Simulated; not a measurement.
System: EuCo2Ge2, space group I4/mmm.

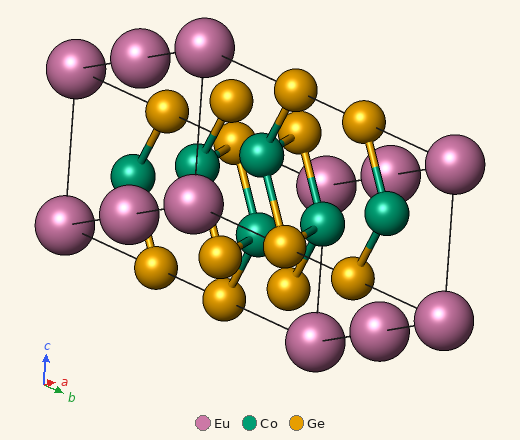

The structure (europium pink, cobalt teal, germanium orange). Some periodic images of atoms are drawn too.

Symmetry: I4/mmm, No. 139, tetragonal system. Conventional cell: a = 3.973 Å, b = 3.973 Å, c = 10.507 Å, α = 90.00°, β = 90.00°, γ = 90.00°. Nearest to Eu lie 8 Ge at 3.15 Å and 8 Co at 3.29 Å. Nearest to Co lie 4 Ge at 2.32 Å and 4 Co at 2.81 Å and 4 Eu at 3.29 Å. Nearest to Ge lie 4 Co at 2.32 Å and 1 Ge at 2.86 Å and 4 Eu at 3.15 Å. Farther neighbours are not listed.

```
Eu Co Ge
1.0
    -3.97256    3.97256   10.50699
     0.00000    0.00000   10.50699
     0.00000    3.97256    0.00000
Eu Co Ge
2 4 4
Direct
  0.00000 0.00000 0.00000
  0.50000 0.00000 0.00000
  0.00000 0.25000 0.50000
  0.50000 0.25000 0.50000
  0.50000 0.75000 0.50000
  0.00000 0.75000 0.50000
  0.00000 0.36384 0.00000
  0.50000 0.36384 0.00000
  0.00000 0.63616 0.00000
  0.50000 0.63616 0.00000
```

Method: LDA with U = 6 eV on Eu f; plane-wave spin-polarised DFT, collinear, default PAW files, self-consistent single point. Settings: cutoff 420 eV, 7×14×14 k-mesh, Fermi-Dirac occupations, smearing width 0.1 eV, search for lower states off, initial order antiferro q=(1/2,1/2,1/2) +-+-+-, supercell matrix ([2, 0, 0], [1, 1, 0], [1, 0, 1]), start orbitals atoms, PAW set soft 2, starting moments 7 -7 2 -2 2 -2 0 0 0 0 μB. Functional: LDA with U = 6 eV on Eu f. The cell is a computed entry of a database, at its computed volume; whether it is the phase that this substance takes at low temperature was not checked, so the results belong to this structure alone. The program's own search for lower states was off in the run that this rests on. The 4f shell is half filled, so it carries no orbital moment to first order.

Predict the site moment.

By Hund's rule a half-filled 4f shell holds seven parallel spins, so Eu carries about 7 μB. Opposed moments of equal size cancel, so the cell has no net moment. Symmetry leaves 3 kinds of site among the 10 atoms, and equivalent atoms carry values of equal size. Of the site moment by atom, the largest in size is 6.87 μB, on Eu1.

Site moment by atom:

```
atom  site moment (μB)
 Eu1              6.87
 Eu2             -6.87
 Co3              0.00
 Co4              0.00
 Co5              0.00
 Co6              0.00
 Ge7              0.01
 Ge8             -0.01
 Ge9              0.01
Ge10             -0.01
```

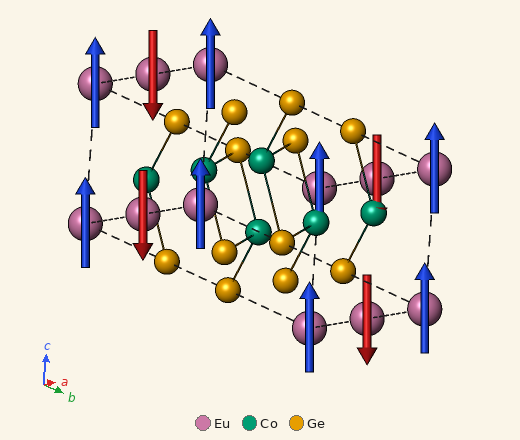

Site moment as arrows, the longest 6.87 μB. Up and down stand for the sign. Arrows give size and sign along the axis of quantisation, drawn up and down the page. The two directions have two colours.

Cost of the run (SCF, LDA+U, spin-polarised, EuCo2Ge2, 10 atoms, k-mesh 7×14×14, cutoff 420 eV): 2.8 min of wall time on 4 threads of Arm Neoverse V2, shared host.

[Logs and program files are shortened in this print: banners, set-up blocks, solver, clock and traceback lines can be left out without a mark of their own.]

[Logs are printed without paths, hosts, clocks, repeated set-up lines and the standing remarks that a program may print on its own settings, such as how far it seeks lower states.]

[Hosts, paths, dates, database ids (printed as entryN), source tags and the programs' standing remarks are cut or masked in the printed files.]

[Where a cell is said to come from a database of computed structures, the database is the Materials Project.]
